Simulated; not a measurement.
## Molecular dynamics, with input and output: CH7N2Si (part 1 of 2)

The run: molecular dynamics of CH7N2Si, multiplicity 2, SMILES C[Si](N)N. Method and program: ROKS BLYP-d3bjatm/6-31G*.

The geometry comes from this level: PBE0-D4/def2-TZVP.

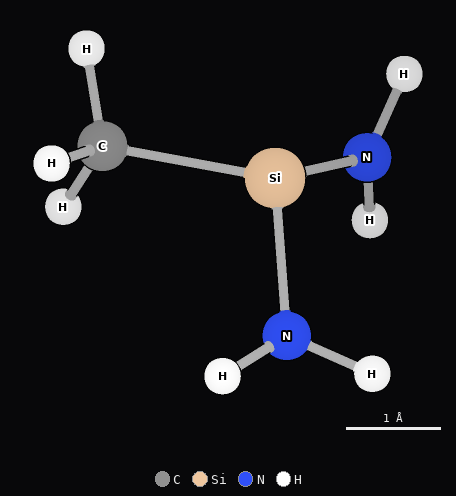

Fig. 1: The input geometry (ball-and-stick view, seen at a tilt).

Key numbers:

| quantity | value |
| --- | --- |
| outcome | finished |
| mean temperature over the second half | 897 K |
| trajectory | 30 steps, 15 fs |
| ensemble | nvt_langevin |
| temperature in the input | 1000 K |
| time step | 0.5 fs |
| potential energy (last step) | −12005.7919 eV |
| mean-field energy (last step) | −12005.3427 eV |
| dispersion energy (last step) | −0.4492 eV |
| ⟨S²⟩ (last step) | 0.750 |
| SCF solution under orbital rotations (last step) | stable |
| largest force (length of the vector) (last step) | 2.822 eV/Å |
| dipole moment (last step) | 1.25 D |
| hardware | 4 threads of Arm Neoverse V2, 23 GiB of memory available, shared host |
| wall time | 33 s (CPU time 2.1 min) |
| peak memory | 0.42 GiB |

So short a trajectory is not equilibrated. The logged temperature at the start can lie below the typed one, since it is counted over all degrees of freedom.

Input file:
```yaml
crystal:
  periodic: [false, false, false]
  atoms:
    - {symbol: C, position_ang: [-0.710364, 1.378760, -0.267493]}
    - {symbol: Si, position_ang: [0.622290, 0.117127, 0.146768]}
    - {symbol: N, position_ang: [-0.026103, -0.840097, 1.428039]}
    - {symbol: N, position_ang: [1.024883, -1.009367, -1.082584]}
    - {symbol: H, position_ang: [-0.401198, 2.000570, -1.109847]}
    - {symbol: H, position_ang: [-0.908739, 2.038722, 0.581045]}
    - {symbol: H, position_ang: [-1.639957, 0.866570, -0.537710]}
    - {symbol: H, position_ang: [0.528092, -1.591426, 1.808374]}
    - {symbol: H, position_ang: [-0.576326, -0.399603, 2.148456]}
    - {symbol: H, position_ang: [0.441288, -1.800986, -1.304630]}
    - {symbol: H, position_ang: [1.711435, -0.817070, -1.789818]}
basis:
  gaussian: {orbitals: "6-31G*"}
magnetization: {spin_polarized: false, initial_magnetization: 1}
hamiltonian: {xc: {name: BLYP}, dispersion: d3bjatm}
md: {timestep: 0.5 fs, n_steps: 30, ensemble: nvt_langevin, temperature: 1000, initial_velocities: maxwell_boltzmann, friction: 0.01, seed: 311}
```

Launched with:
```bash
dft run in.yaml --threads 4 --pin off --events-out ev --progress --plain --max-ram 10444MiB
```

What the program printed:
```
Functional definition: BLYP
  name "BLYP"
  cite "Becke, Phys. Rev. A 38, 3098 (1988) doi:10.1103/PhysRevA.38.3098"
  cite "Lee, Yang & Parr, Phys. Rev. B 37, 785 (1988) doi:10.1103/PhysRevB.37.785"
  parameter beta = 0.0042
  parameter a = 0.04918
  parameter b = 0.132
  parameter c = 0.2533
  parameter d = 0.349
  exchange = b88_x(beta = beta)
  correlation = lyp_c(a = a, b = b, c = c, d = d)
1045 factors; their error is unknown
mean field evaluation 1: about -11985.6100 eV, gradient 1.0e2 eV
mean field evaluation 2: about -11929.3283 eV, gradient 1.6e2 eV
mean field evaluation 4: about -12005.8145 eV, gradient 1.5e1 eV
mean field evaluation 8: about -12006.3243 eV, gradient 1.1e-1 eV
mean field evaluation 16: about -12006.2590 eV, gradient 3.3e-4 eV
mean field evaluation 32: about -11974.0898 eV, gradient 8.5e1 eV
mean field -12006.25903196 eV, -441.2218812897 hartree, gradient 2.5e-5 eV, S^2 0.750000; 1 other end points of the search recorded, 0 dependent functions left out
the calculation of the forces begins
reference -12006.25932017 eV, -441.2218918812 hartree; 21, 20 occupied and 57, 58 virtual orbitals, 1045 factors
md step     0: t =     0.00 fs  T =   909.1 K  F+E_penalty+E_count = -12006.73291936 eV  E_kin = 1.292600 eV  (76 SCF iters)
these checks for a lower state are left out or cut short: starts, cluster_reference, orbital_swaps, neighbouring_geometries, increment
1045 factors; their error is unknown
mean field -12006.19458920 eV, -441.2195130622 hartree, gradient 1.2e-5 eV, S^2 0.750000; 0 other end points of the search recorded, 0 dependent functions left out
the calculation of the forces begins
reference -12006.19487745 eV, -441.2195236552 hartree; 21, 20 occupied and 57, 58 virtual orbitals, 1045 factors
md step     1: t =     0.50 fs  T =   893.0 K  F+E_penalty+E_count = -12006.66852391 eV  E_kin = 1.269696 eV  (31 SCF iters, 3 dispersion substeps)
[... from here on the SCF iterations and repeated set-up lines of each step are left out, up to the last step ...]
md step     2: t =     1.00 fs  T =   795.1 K  F+E_penalty+E_count = -12006.52705558 eV  E_kin = 1.130466 eV  (31 SCF iters, 3 dispersion substeps)
md step     3: t =     1.50 fs  T =   631.6 K  F+E_penalty+E_count = -12006.37641529 eV  E_kin = 0.898032 eV  (31 SCF iters, 3 dispersion substeps)
md step     4: t =     2.00 fs  T =   584.6 K  F+E_penalty+E_count = -12006.28524397 eV  E_kin = 0.831182 eV  (31 SCF iters, 3 dispersion substeps)
md step     5: t =     2.50 fs  T =   618.1 K  F+E_penalty+E_count = -12006.28208375 eV  E_kin = 0.878912 eV  (31 SCF iters, 3 dispersion substeps)
md step     6: t =     3.00 fs  T =   687.2 K  F+E_penalty+E_count = -12006.33789337 eV  E_kin = 0.977158 eV  (32 SCF iters, 3 dispersion substeps)
md step     7: t =     3.50 fs  T =   734.3 K  F+E_penalty+E_count = -12006.39031811 eV  E_kin = 1.044131 eV  (32 SCF iters, 3 dispersion substeps)
md step     8: t =     4.00 fs  T =   737.6 K  F+E_penalty+E_count = -12006.40408737 eV  E_kin = 1.048700 eV  (32 SCF iters, 3 dispersion substeps)
md step     9: t =     4.50 fs  T =   763.1 K  F+E_penalty+E_count = -12006.37669816 eV  E_kin = 1.085001 eV  (31 SCF iters, 3 dispersion substeps)
md step    10: t =     5.00 fs  T =   702.3 K  F+E_penalty+E_count = -12006.31327305 eV  E_kin = 0.998570 eV  (32 SCF iters, 3 dispersion substeps)
md step    11: t =     5.50 fs  T =   670.2 K  F+E_penalty+E_count = -12006.22653324 eV  E_kin = 0.952901 eV  (31 SCF iters, 3 dispersion substeps)
md step    12: t =     6.00 fs  T =   630.1 K  F+E_penalty+E_count = -12006.13093940 eV  E_kin = 0.895845 eV  (31 SCF iters, 3 dispersion substeps)
md step    13: t =     6.50 fs  T =   616.1 K  F+E_penalty+E_count = -12006.04351418 eV  E_kin = 0.875990 eV  (30 SCF iters, 3 dispersion substeps)
md step    14: t =     7.00 fs  T =   606.7 K  F+E_penalty+E_count = -12005.99014837 eV  E_kin = 0.862600 eV  (33 SCF iters, 3 dispersion substeps)
md step    15: t =     7.50 fs  T =   658.4 K  F+E_penalty+E_count = -12005.99998614 eV  E_kin = 0.936152 eV  (31 SCF iters, 3 dispersion substeps)
md step    16: t =     8.00 fs  T =   788.1 K  F+E_penalty+E_count = -12006.08050502 eV  E_kin = 1.120516 eV  (33 SCF iters, 3 dispersion substeps)
md step    17: t =     8.50 fs  T =   910.0 K  F+E_penalty+E_count = -12006.20970837 eV  E_kin = 1.293842 eV  (31 SCF iters, 3 dispersion substeps)
md step    18: t =     9.00 fs  T =  1047.0 K  F+E_penalty+E_count = -12006.33647285 eV  E_kin = 1.488617 eV  (32 SCF iters, 3 dispersion substeps)
md step    19: t =     9.50 fs  T =  1165.3 K  F+E_penalty+E_count = -12006.40172401 eV  E_kin = 1.656863 eV  (31 SCF iters, 3 dispersion substeps)
md step    20: t =    10.00 fs  T =  1134.3 K  F+E_penalty+E_count = -12006.37981869 eV  E_kin = 1.612753 eV  (32 SCF iters, 3 dispersion substeps)
md step    21: t =    10.50 fs  T =  1103.9 K  F+E_penalty+E_count = -12006.27891646 eV  E_kin = 1.569536 eV  (32 SCF iters, 3 dispersion substeps)
md step    22: t =    11.00 fs  T =  1012.5 K  F+E_penalty+E_count = -12006.13001112 eV  E_kin = 1.439574 eV  (31 SCF iters, 3 dispersion substeps)
md step    23: t =    11.50 fs  T =   942.9 K  F+E_penalty+E_count = -12005.98222799 eV  E_kin = 1.340619 eV  (31 SCF iters, 3 dispersion substeps)
md step    24: t =    12.00 fs  T =   873.4 K  F+E_penalty+E_count = -12005.87540838 eV  E_kin = 1.241795 eV  (31 SCF iters, 3 dispersion substeps)
md step    25: t =    12.50 fs  T =   833.7 K  F+E_penalty+E_count = -12005.81487899 eV  E_kin = 1.185472 eV  (31 SCF iters, 3 dispersion substeps)
md step    26: t =    13.00 fs  T =   791.5 K  F+E_penalty+E_count = -12005.78368899 eV  E_kin = 1.125342 eV  (33 SCF iters, 3 dispersion substeps)
md step    27: t =    13.50 fs  T =   736.1 K  F+E_penalty+E_count = -12005.77771796 eV  E_kin = 1.046658 eV  (32 SCF iters, 3 dispersion substeps)
md step    28: t =    14.00 fs  T =   777.2 K  F+E_penalty+E_count = -12005.79255605 eV  E_kin = 1.105117 eV  (33 SCF iters, 3 dispersion substeps)
md step    29: t =    14.50 fs  T =   796.0 K  F+E_penalty+E_count = -12005.80390925 eV  E_kin = 1.131860 eV  (32 SCF iters, 3 dispersion substeps)
these checks for a lower state are left out or cut short: starts, cluster_reference, orbital_swaps, neighbouring_geometries, increment
1045 factors; their error is unknown
mean field evaluation 256: about -12005.4163 eV, gradient 1.4e-2 eV
mean field -12005.34236637 eV, -441.1881944506 hartree, gradient 1.9e-5 eV, S^2 0.750000; 0 other end points of the search recorded, 0 dependent functions left out
the calculation of the forces begins
reference -12005.34265373 eV, -441.1882050112 hartree; 21, 20 occupied and 57, 58 virtual orbitals, 1045 factors
1045 factors; their error is unknown
mean field evaluation 288: about -11970.4085 eV, gradient 7.0e1 eV
mean field -12005.34236637 eV, -441.1881944506 hartree, gradient 2.5e-5 eV, S^2 0.750000; 3 other end points of the search recorded, 0 dependent functions left out
the calculation of the forces begins
reference -12005.34265373 eV, -441.1882050112 hartree; 21, 20 occupied and 57, 58 virtual orbitals, 1045 factors
md step    30: t =    15.00 fs  T =   789.0 K  F+E_penalty+E_count = -12005.79158207 eV  E_kin = 1.121837 eV  (87 SCF iters, 3 dispersion substeps)
```

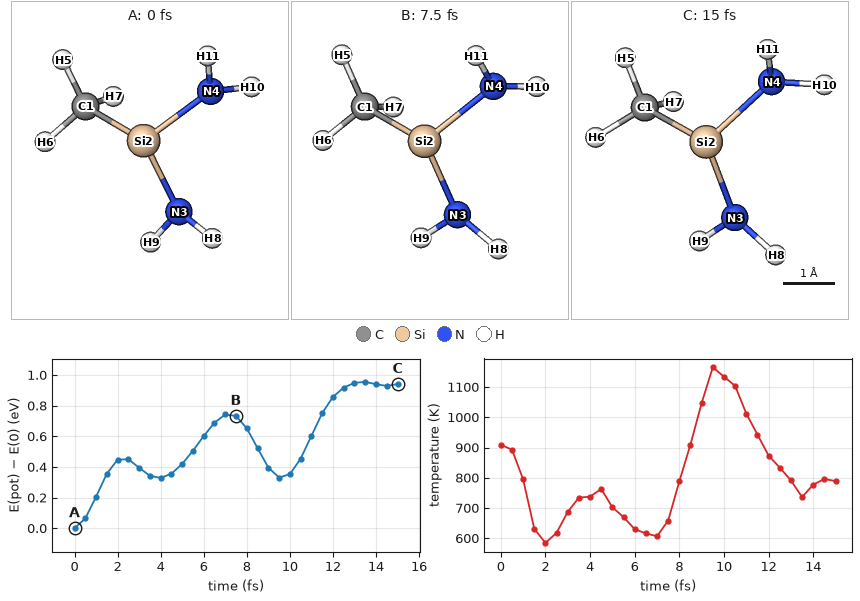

Fig. 2: Frames of the molecular dynamics (ball-and-stick, seen at a tilt) above the curves, on which the letters mark them. The trajectory kept here has 31 frames over 15 fs. The temperature starts at 909 K, ranges from 585 to 1165 K and averages 897 K over the second half. The potential energy ends 0.941 eV above its first value. After an unweighted best fit of the last frame on the first, the root-mean-square displacement is 0.33 Å, and H10 has moved furthest (0.62 Å).

```
Total energy: -12005.79186944 eV, -441.2047133839 hartree
Atom 0 at    -0.795774     1.376628    -0.213329 Å, force     2.005138     0.825706     0.378540 eV/Å
Atom 1 at     0.721379     0.060243     0.146052 Å, force    -1.035754    -0.308640     0.497966 eV/Å
Atom 2 at    -0.091214    -0.804350     1.557411 Å, force    -0.434200    -1.268734     1.277284 eV/Å
Atom 3 at     1.058835    -0.980102    -1.304606 Å, force     1.504137    -0.939750    -1.511702 eV/Å
Atom 4 at    -0.606675     1.954570    -1.121995 Å, force     0.333239    -0.135021    -0.561126 eV/Å
Atom 5 at    -0.751061     2.222753     0.559954 Å, force    -0.660397    -1.378770    -0.317896 eV/Å
Atom 6 at    -1.711163     0.829602    -0.395878 Å, force    -0.725049    -0.090655     0.560785 eV/Å
Atom 7 at    -0.021526    -1.748943     2.126191 Å, force     0.513569     2.063875    -1.854758 eV/Å
Atom 8 at    -0.698868    -0.212092     2.182805 Å, force     0.655652    -0.236903    -1.015942 eV/Å
Atom 9 at     1.083613    -2.025136    -1.449364 Å, force    -0.788186     0.804609     1.055063 eV/Å
Atom 10 at     1.891778    -0.767025    -1.962142 Å, force    -1.368150     0.664281     1.491785 eV/Å
Dipole moment:     0.013361    -0.255293     0.051624 e Å
```

Trajectory as extended XYZ (Å, eV, eV/Å), 31 frames, from step=0 to step=30:
```
11
Properties=species:S:1:pos:R:3:forces:R:3 step=0 time_fs=0.0 energy=-12006.73292 temperature=909.1
C    -0.7104    1.3788   -0.2675   -0.1670   0.0666  -0.0331
Si    0.6223    0.1171    0.1468    0.7314   0.7324   0.1158
N    -0.0261   -0.8401    1.4280   -0.3818  -0.3213  -0.0502
N     1.0249   -1.0094   -1.0826    0.0867  -0.2053  -0.0376
H    -0.4012    2.0006   -1.1098    0.0812   0.1965  -0.2523
H    -0.9087    2.0387    0.5810   -0.0869   0.2254   0.2553
H    -1.6400    0.8666   -0.5377   -0.3243  -0.1100  -0.0953
H     0.5281   -1.5914    1.8084    0.3273  -0.4227   0.2392
H    -0.5763   -0.3996    2.1485   -0.3281   0.2453   0.4477
H     0.4413   -1.8010   -1.3046   -0.3495  -0.5153  -0.1656
H     1.7114   -0.8171   -1.7898    0.4110   0.1085  -0.4238
11
Properties=species:S:1:pos:R:3:forces:R:3 step=1 time_fs=0.5 energy=-12006.66852 temperature=893.0
C    -0.7118    1.3801   -0.2681   -0.0988  -0.0414   0.8714
Si    0.6234    0.1169    0.1478    0.6898   0.5152   0.0517
N    -0.0274   -0.8405    1.4335   -0.6149   0.4758  -1.2599
N     1.0293   -1.0101   -1.0908   -0.5777  -0.7774   0.0498
H    -0.4111    1.9871   -1.0983    0.2564   0.6095  -0.7904
H    -0.9170    2.0408    0.5888    0.0326   0.1090   0.0564
H    -1.6354    0.8713   -0.5152   -0.6523  -0.3321  -0.2521
H     0.4980   -1.5786    1.8080    1.0627  -1.4573   0.7703
H    -0.5777   -0.3933    2.1253   -0.7996   0.5818   1.0421
H     0.4330   -1.8283   -1.3046    0.3886   0.3742  -0.0547
H     1.7219   -0.7893   -1.7850    0.3133  -0.0573  -0.4847
11
Properties=species:S:1:pos:R:3:forces:R:3 step=2 time_fs=1.0 energy=-12006.52706 temperature=795.1
C    -0.7128    1.3818   -0.2681   -0.0746  -0.1274   1.6290
Si    0.6245    0.1165    0.1488    0.6568   0.3083   0.0018
N    -0.0286   -0.8407    1.4391   -0.8541   1.2962  -2.3297
N     1.0338   -1.0107   -1.0985   -1.0218  -1.1835   0.0838
H    -0.4202    1.9759   -1.0918    0.3846   0.9372  -1.2179
H    -0.9277    2.0437    0.5959    0.1620   0.0103  -0.1332
H    -1.6328    0.8746   -0.4924   -0.9033  -0.5136  -0.3838
H     0.4694   -1.5700    1.8099    1.7213  -2.4601   1.2911
H    -0.5815   -0.3853    2.1050   -1.1959   0.8654   1.5073
H     0.4258   -1.8546   -1.3069    0.9899   1.1150   0.0083
H     1.7342   -0.7602   -1.7807    0.1352  -0.2478  -0.4568
11
Properties=species:S:1:pos:R:3:forces:R:3 step=3 time_fs=1.5 energy=-12006.37642 temperature=631.6
C    -0.7137    1.3837   -0.2677   -0.0924  -0.1609   2.1422
Si    0.6257    0.1162    0.1497    0.6283   0.1209  -0.0361
N    -0.0300   -0.8409    1.4442   -0.9799   1.9239  -3.0972
N     1.0379   -1.0112   -1.1057   -1.2716  -1.4069   0.1057
H    -0.4287    1.9692   -1.0901    0.4432   1.1194  -1.4677
H    -0.9392    2.0477    0.6010    0.2887  -0.0647  -0.2859
H    -1.6332    0.8768   -0.4703   -1.0404  -0.6324  -0.4836
H     0.4439   -1.5672    1.8162    2.1434  -3.1842   1.6776
H    -0.5876   -0.3763    2.0877   -1.4772   1.0637   1.8063
H     0.4212   -1.8774   -1.3103    1.4158   1.6556   0.0346
H     1.7444   -0.7317   -1.7780   -0.0578  -0.4344  -0.3959
11
Properties=species:S:1:pos:R:3:forces:R:3 step=4 time_fs=2.0 energy=-12006.28524 temperature=584.6
C    -0.7145    1.3858   -0.2670   -0.1641  -0.1894   2.4520
Si    0.6274    0.1157    0.1505    0.5984  -0.0427  -0.0679
N    -0.0315   -0.8411    1.4486   -0.9071   2.1224  -3.3358
N     1.0413   -1.0118   -1.1128   -1.3754  -1.4686   0.1422
H    -0.4366    1.9655   -1.0913    0.4568   1.1980  -1.5955
H    -0.9493    2.0530    0.6037    0.3982  -0.1178  -0.3914
H    -1.6367    0.8782   -0.4499   -1.0571  -0.6805  -0.5470
H     0.4230   -1.5729    1.8273    2.1644  -3.3298   1.7745
H    -0.5965   -0.3663    2.0753   -1.5604   1.1061   1.8682
H     0.4210   -1.8964   -1.3133    1.6868   2.0154   0.0283
H     1.7522   -0.7043   -1.7768   -0.2404  -0.6131  -0.3276
11
Properties=species:S:1:pos:R:3:forces:R:3 step=5 time_fs=2.5 energy=-12006.28208 temperature=618.1
C    -0.7151    1.3879   -0.2661   -0.2976  -0.1849   2.5478
Si    0.6292    0.1152    0.1510    0.5774  -0.1899  -0.1011
N    -0.0331   -0.8409    1.4524   -0.6989   1.8666  -2.9747
N     1.0445   -1.0126   -1.1205   -1.3448  -1.3570   0.2010
H    -0.4432    1.9643   -1.0963    0.4123   1.1566  -1.5482
H    -0.9585    2.0576    0.6066    0.4973  -0.1596  -0.4892
H    -1.6432    0.8782   -0.4320   -0.9446  -0.6520  -0.5795
H     0.4067   -1.5874    1.8431    1.7942  -2.8274   1.5394
H    -0.6084   -0.3539    2.0688   -1.3915   0.9429   1.6656
H     0.4261   -1.9104   -1.3148    1.8266   2.2060  -0.0179
H     1.7592   -0.6765   -1.7764   -0.4304  -0.8012  -0.2432
11
Properties=species:S:1:pos:R:3:forces:R:3 step=6 time_fs=3.0 energy=-12006.33789 temperature=687.2
C    -0.7157    1.3898   -0.2650   -0.5067  -0.1436   2.4043
Si    0.6307    0.1146    0.1515    0.5739  -0.3227  -0.1453
N    -0.0348   -0.8400    1.4559   -0.4607   1.2840  -2.1668
N     1.0474   -1.0135   -1.1288   -1.2030  -1.0882   0.2806
H    -0.4482    1.9671   -1.1048    0.3053   0.9799  -1.3077
H    -0.9672    2.0611    0.6092    0.5853  -0.1840  -0.5633
H    -1.6534    0.8764   -0.4159   -0.6891  -0.5389  -0.5915
H     0.3954   -1.6088    1.8623    1.1842  -1.8405   1.0523
H    -0.6226   -0.3385    2.0674   -1.0165   0.6058   1.2762
H     0.4368   -1.9194   -1.3143    1.8573   2.2494  -0.0985
H     1.7660   -0.6489   -1.7768   -0.6300  -1.0014  -0.1403
11
Properties=species:S:1:pos:R:3:forces:R:3 step=7 time_fs=3.5 energy=-12006.39032 temperature=734.3
C    -0.7162    1.3916   -0.2630   -0.7273  -0.0596   2.0849
Si    0.6324    0.1138    0.1519    0.5703  -0.4344  -0.1936
N    -0.0367   -0.8387    1.4591   -0.2832   0.5992  -1.1764
N     1.0498   -1.0148   -1.1375   -0.9820  -0.7083   0.3646
H    -0.4519    1.9741   -1.1151    0.1602   0.7048  -0.9306
H    -0.9752    2.0640    0.6111    0.6600  -0.1912  -0.6024
H    -1.6660    0.8742   -0.4009   -0.3684  -0.3873  -0.6000
H     0.3868   -1.6357    1.8827    0.5310  -0.6742   0.4654
H    -0.6371   -0.3206    2.0702   -0.5379   0.1780   0.8121
H     0.4524   -1.9247   -1.3131    1.8029   2.1770  -0.1945
H     1.7731   -0.6233   -1.7771   -0.8257  -1.2039  -0.0295
11
Properties=species:S:1:pos:R:3:forces:R:3 step=8 time_fs=4.0 energy=-12006.40409 temperature=737.6
C    -0.7171    1.3930   -0.2606   -0.9324   0.0533   1.6889
Si    0.6345    0.1127    0.1523    0.5561  -0.5235  -0.2280
N    -0.0384   -0.8374    1.4623   -0.2293   0.0287  -0.2307
N     1.0517   -1.0163   -1.1456   -0.6986  -0.2383   0.4448
H    -0.4552    1.9838   -1.1265   -0.0032   0.3761  -0.4851
H    -0.9812    2.0671    0.6134    0.7171  -0.2042  -0.6358
H    -1.6792    0.8692   -0.3861   -0.0250  -0.2083  -0.6065
H     0.3787   -1.6650    1.9022   -0.0167   0.3986  -0.0739
H    -0.6510   -0.3011    2.0761   -0.0363  -0.2768   0.3453
H     0.4727   -1.9258   -1.3138    1.6567   1.9772  -0.2884
H     1.7790   -0.6009   -1.7773   -0.9883  -1.3829   0.0695
```
